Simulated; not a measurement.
Ca: single-point calculation

- system: Ca (Im-3m, 1 atom in the cell)
- method: DFT, LDA, plane waves, PAW, no spin polarisation

The structure derives from an entry of the Crystallography Open Database. The geometry comes from this level: r2SCAN. Figures and captions count atoms from 1; the log counts them from 0 in places.

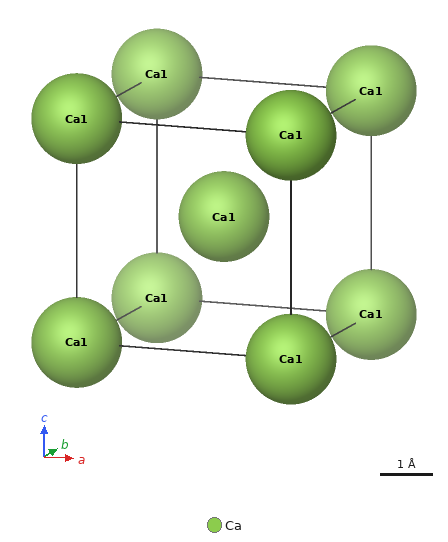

The structure as given in the input (spheres-only view of the cell 2 times as large as that of the calculation, set on its symmetry axes, seen slightly off an axis; atoms are numbered from 1 in the order of the input).

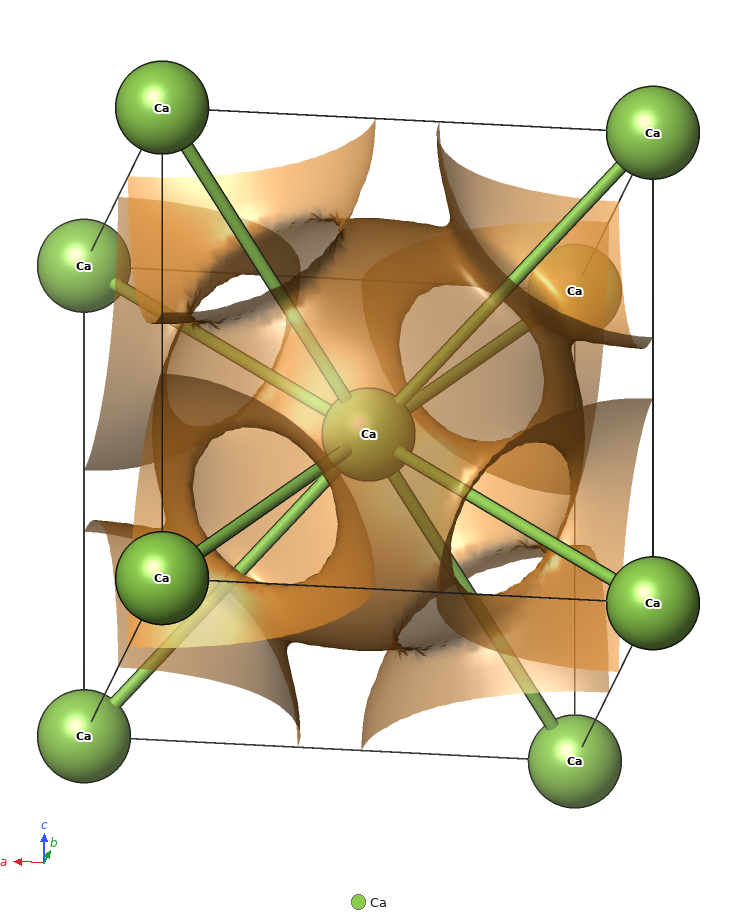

Isosurface of the ELF at 0.45 (orange), seen at an oblique angle. Core shells and regions of very low density are left out. Sticks mark near contacts. The outline is the cell set on symmetry axes. Values along the shortest contacts: Ca–Ca (3.83 Å): the ELF is about 0.30 at the midpoint. Core electrons are frozen (PAW), so the fields are smoothed inside the atomic spheres.

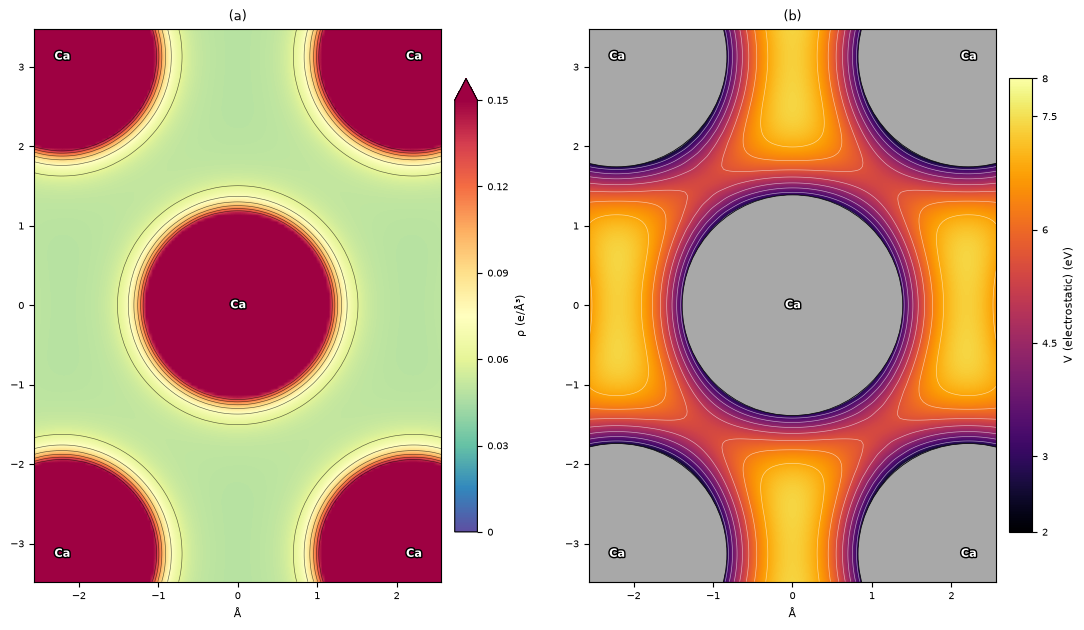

(a) valence charge density (pseudo); (b) electrostatic potential (local pseudopotential plus Hartree) felt by an electron on the (101̄) plane of the conventional cell. Grey discs, where drawn, cover atomic cores. Atoms in the plane: Ca. Ca–Ca (3.83 Å): ρ is about 0.05 e/Å³ halfway. Away from the nuclei the density in this plane falls to 0.05 e/Å³ at its lowest. Outside the cores the potential energy rises away from the atoms and is highest about 2.3 Å from the nearest atoms; outside the discs it spans about 5 eV, and its zero is arbitrary.

The input and output of the run follow.

**Input file**
```yaml
crystal:
  lattice:
    - [-2.2131263118, 2.2131263118, 2.2131263118]
    - [2.2131263118, -2.2131263118, 2.2131263118]
    - [2.2131263118, 2.2131263118, -2.2131263118]
  atoms:
    - { symbol: Ca, position: [0.0, 0.0, 0.0] }
kpoints:
  mp_grid: { grid: [8, 8, 8] }
  band_path:
    path:
      - [0.0, 0.0, 0.0]
      - [0.5, -0.5, 0.5]
      - [0.0, 0.0, 0.5]
      - [0.25, 0.25, 0.25]
    npoints: 1
hamiltonian:
  xc: lda
scf:
  occupations: { method: fermi_dirac, width: 0.02 }
  n_extra_bands: 4
output:
  forces: true
  stress: true
  eigenvalues: true
  write_density: true
  write_potential: true
  elf: true
  volumetric_format: npy
```

Run as:
```bash
dft run input.yaml --threads 1 --pin off --max-ram 2304MiB --backend cpu --events-out ev --progress --plain --runs-dir out
```

**Log**
```
scf.n_extra_bands = 4 over 5 filled bands (N_el = 10.0): the run solves 9 bands
Engine: dft, x86_64-unknown-linux-gnu
Pseudopotentials: kind: paw
Pseudopotential: Ca, paw, valence charge 10, recommended cutoff 420 eV (normal), Ca.paw
Functional definition: SPW92
  exchange = slater_x
  correlation = pw_c
Crystal: 1 atoms, lattice volume = 43.359 Å³
Basis set: ecut = 420 eV, 887 PW (Γ)
Bands: 9, of which v1, the nominal top of the filled ones, is band 5 counted from 1 (4 counted from 0)
Symmetry: 48 space group operations
Space group: Im-3m (ITA 229), of the structure as read, at distance tolerance 3.5e-5 Å
k-points: 29 of 512
Non-local potential: Ca, projectors of the file, l = 0: 3, l = 1: 2, l = 2: 2
PAW form: soft (Blöchl's): semilocal exchange-correlation on the pseudo side does not see the compensation charge
PAW frozen core: Ca, regenerated for the run's functional, and the local potential with it (the file was generated under x = pbe(κ = 0.804, μ = 0.2195149727645171), c = pbe(β = 0.06672455060314922))
PAW one-centre angular grid: Ca, 110 points (default); XC on 64 Gauss nodes
Initial density: superposition of atomic densities (neutral atoms: chi_scale 0, normalization atom), corrected by the library's trained network
Initial wavefunctions: pseudopotential atomic-orbital guess
Functional: x = slater, c = lda
SCF iter   1: F=—  HF=-1772.550137 eV  |F-HF|=—  |Δ(HF+E_count)|=         —  Δρ=3.76e-3  dr2=2.98e-3  ethr=1.77e-3  ⟨swp⟩=6.0  Hψ=2204  notcnv=0
preconditioner: auto → Kerker (q_TF=auto, 2.137 Å⁻¹)  [metal: Δε(μ)=0.033 eV  Ē_g=3.420 eV  σ=0.020 eV  W_gap=0.37  n_scr=12 (ndim 8)  ℏωp=8.0 eV  f_vac=0.000  D(μ)=2.21/eV (n_scr^D=18)]
SCF iter   2: F=—  HF=-1772.550048 eV  |F-HF|=—  |Δ(HF+E_count)|=   8.93e-5  Δρ=2.05e-3  dr2=8.52e-4  ethr=2.98e-5  ⟨swp⟩=2.5  Hψ=655  notcnv=0
SCF iter   3: F=—  HF=-1772.550184 eV  |F-HF|=—  |Δ(HF+E_count)|=   1.36e-4  Δρ=3.19e-4  dr2=4.56e-5  ethr=8.52e-6  ⟨swp⟩=2.6  Hψ=475  notcnv=0
SCF iter   4: F=—  HF=-1772.550201 eV  |F-HF|=—  |Δ(HF+E_count)|=   1.71e-5  Δρ=6.84e-5  dr2=3.51e-6  ethr=4.56e-7  ⟨swp⟩=1.0  Hψ=263  notcnv=0
iter 5 did not close the SCF: its close was put off for the readings that it lacked (scf_convergence_deferred on its scf_iter line)
SCF iter   5: F=-1772.550200 eV  HF=-1772.550200 eV  |F-HF|=2.97e-8  |Δ(HF+E_count)|=   7.40e-7  Δρ=9.22e-6  dr2=2.16e-8  ethr=3.51e-8  ⟨swp⟩=2.0  Hψ=339  notcnv=0
SCF iter   6: F=-1772.550200 eV  HF=-1772.550200 eV  |F-HF|=6.51e-10  |Δ(HF+E_count)|=   3.20e-8  Δρ=1.68e-6  dr2=1.28e-9  ethr=2.16e-10  ⟨swp⟩=5.0  Hψ=1275  notcnv=0
SCF 1 converged in 6 iterations: F = -1772.550200 eV  dr2 = 1.28e-9
  greatest PAW one-centre occupation: 0.996 electrons in one spin orbital (limit 2), on the Ca atom at site 0 (counted from 0), in its partial waves of l = 0
NSCF: frozen V_eff on 4 k-points
SCF converged after 6 iterations
Free energy (F): -1772.550200 eV
Harris-Foulkes:  -1772.550200 eV  (|F-HF|=6.51e-10)
Internal energy: -1772.547370 eV  (E = F + TS)
E sigma→0 (E₀):  -1772.548785 eV
Entropy (-TS):   -0.002830 eV (-2.830 meV/atom)
Fermi energy:    4.605310 eV
--- Per-component energies (eV) ---
  E_band       = -178.026383
  E_kinetic    = 274.638363
  E_local      = -859.832185  (includes V_loc(G=0)·N_el)
  E_nonlocal   = 67.083225
  E_hartree    = 286.809188
  E_xc         = -133.433153
  E_vxc        = -167.663288  (∫ρ·V_xc dr)
  E_paw        = -816.131661  (= ΣΔE_a)
  E_vpaw       = -65.870695  (= ΣTr[D̂ρ^β])
  E_aug_tail   = -0.000005  (compensation charges beyond the density's cutoff)
  E_ewald      = -591.964309
  E_core_change = 0.283166  (= ΣΔE_core)
  E_smearing   = -0.002830  (= −TS)
  E_closure    = 0.000000  (closes the sum)
  Σ components = -1772.550200   (vs F -1772.550200, Δ=0.00e0)
--- Forces (eV/Å), atoms counted from 1 ---
  atom   1  Ca     0.00000000    -0.00000000    -0.00000000
  max |Σ_I F_I| component: 8.87e-31 eV/Å
--- Stress (GPa, compression-positive) ---
       -2.097047      -0.000000      -0.000000
        0.000000      -2.097047       0.000000
        0.000000      -0.000000      -2.097047
  P = ⅓ Tr σ = -2.0970 GPa (-20.970 kbar)
--- Band table (eV; the first three rows and the last of 29) ---
  k-point 0: bands = ["-37.1568", "-18.3139", "-18.3139", "-18.3139", "0.5856", "6.7281", "6.7281", "6.7281", "7.7653"]
  k-point 1: bands = ["-37.1548", "-18.3335", "-18.3205", "-18.3139", "0.8609", "6.5721", "6.6082", "6.9329", "7.6129"]
  k-point 2: bands = ["-37.1499", "-18.3804", "-18.3363", "-18.3138", "1.6429", "6.0595", "6.2344", "7.5084", "7.5824"]
  k-point 28: bands = ["-37.1323", "-18.4094", "-18.4094", "-18.4094", "4.6459", "4.6459", "8.4017", "8.4017", "8.4017"]
```

**File bands.tsv**
```
# k_distance	band_0	band_1	band_2	band_3	band_4	band_5	band_6	band_7	band_8
# fermi_ev = 4.605310
# lock_threshold_ev = 1e-6
# [0, 0, 0] at k_distance = 0.000000
# [0.5, -0.5, 0.5] at k_distance = 1.419527
# [0, 0, 0.5] at k_distance = 2.423284
# [0.25, 0.25, 0.25] at k_distance = 3.133048
# levels_relative_to = fermi_ev
# free_energy_ev = -1772.550200
# largest_residual_norms_ev = 9.607e-4 1.945e-4 8.884e-4 1.264e-3 2.206e-4 5.073e-4 9.168e-4 9.129e-4 9.000e-4
0.000000	-41.762113	-22.919244	-22.919244	-22.919244	-4.019709	2.122755	2.122755	2.122755	3.159995
1.419527	-41.737645	-23.014715	-23.014715	-23.014715	0.040569	0.040569	3.796341	3.796341	3.796341
2.423284	-41.748270	-23.050748	-22.963893	-22.918959	-0.935306	0.000326	1.219902	3.045865	3.409783
3.133048	-41.747468	-22.983394	-22.983394	-22.983394	0.317230	0.317230	0.317230	3.357107	3.451362
```

**File rho_z.tsv**
```
# z_ang	rho[e/angstrom^3]
# format = dft-planar-average/11
# lattice	-2.213126312	2.213126312	2.213126312
# lattice	2.213126312	-2.213126312	2.213126312
# lattice	2.213126312	2.213126312	-2.213126312
# sites	1
# site	20	0.000000000	0.000000000	0.000000000
0.000000	6.131820e-1
0.141972	5.923158e-1
0.283944	5.325369e-1
0.425916	4.433959e-1
0.567888	3.413731e-1
0.709861	2.452537e-1
0.851833	1.687597e-1
0.993805	1.163466e-1
1.135777	8.473612e-2
1.277749	6.742245e-2
1.419721	5.843561e-2
1.561693	5.388552e-2
1.703665	5.168901e-2
1.845638	5.080380e-2
1.987610	5.080380e-2
2.129582	5.168901e-2
2.271554	5.388552e-2
2.413526	5.843561e-2
2.555498	6.742245e-2
2.697470	8.473612e-2
2.839442	1.163466e-1
2.981415	1.687597e-1
3.123387	2.452537e-1
3.265359	3.413731e-1
3.407331	4.433959e-1
3.549303	5.325369e-1
3.691275	5.923158e-1
```

**File v_z.tsv**
```
# z_ang	v_es[eV]	v_tot[eV]
# format = dft-planar-average/11
# xc	lda
# density_cutoff_ev	1680
# datasets	Ca=:simpson_from_first_knot:soft:shift=-1046839
# lattice	-2.213126312	2.213126312	2.213126312
# lattice	2.213126312	-2.213126312	2.213126312
# lattice	2.213126312	2.213126312	-2.213126312
# sites	1
# site	20	0.000000000	0.000000000	0.000000000
0.000000	-4.393237e0	-1.425794e1
0.141972	-4.133864e0	-1.392466e1
0.283944	-3.387546e0	-1.296418e1
0.425916	-2.247094e0	-1.149084e1
0.567888	-8.530131e-1	-9.677738e0
0.709861	6.261441e-1	-7.733096e0
0.851833	2.031697e0	-5.858175e0
0.993805	3.250700e0	-4.206511e0
1.135777	4.227920e0	-2.864758e0
1.277749	4.955328e0	-1.857040e0
1.419721	5.482422e0	-1.133867e0
1.561693	5.862512e0	-6.298621e-1
1.703665	6.112223e0	-3.109475e-1
1.845638	6.235989e0	-1.570248e-1
1.987610	6.235989e0	-1.570248e-1
2.129582	6.112223e0	-3.109475e-1
2.271554	5.862512e0	-6.298621e-1
2.413526	5.482422e0	-1.133867e0
2.555498	4.955328e0	-1.857040e0
2.697470	4.227920e0	-2.864758e0
2.839442	3.250700e0	-4.206511e0
2.981415	2.031697e0	-5.858175e0
3.123387	6.261441e-1	-7.733096e0
3.265359	-8.530131e-1	-9.677738e0
3.407331	-2.247094e0	-1.149084e1
3.549303	-3.387546e0	-1.296418e1
3.691275	-4.133864e0	-1.392466e1
```

**Key numbers**

```tsv
quantity	value
outcome	converged
space group (tolerance 0.01 Å)	Im-3m (229)
electrons treated	10
free energy	−1772.5502 eV
Fermi energy	4.605 eV
band gap	none (metallic)
pressure	−2.10 GPa
largest force (length of the vector)	under 0.001 eV/Å
hardware	1 thread of Intel Xeon (Sapphire Rapids), 176 GiB of memory available, shared host
wall time	0.94 s
peak memory	0.32 GiB
```
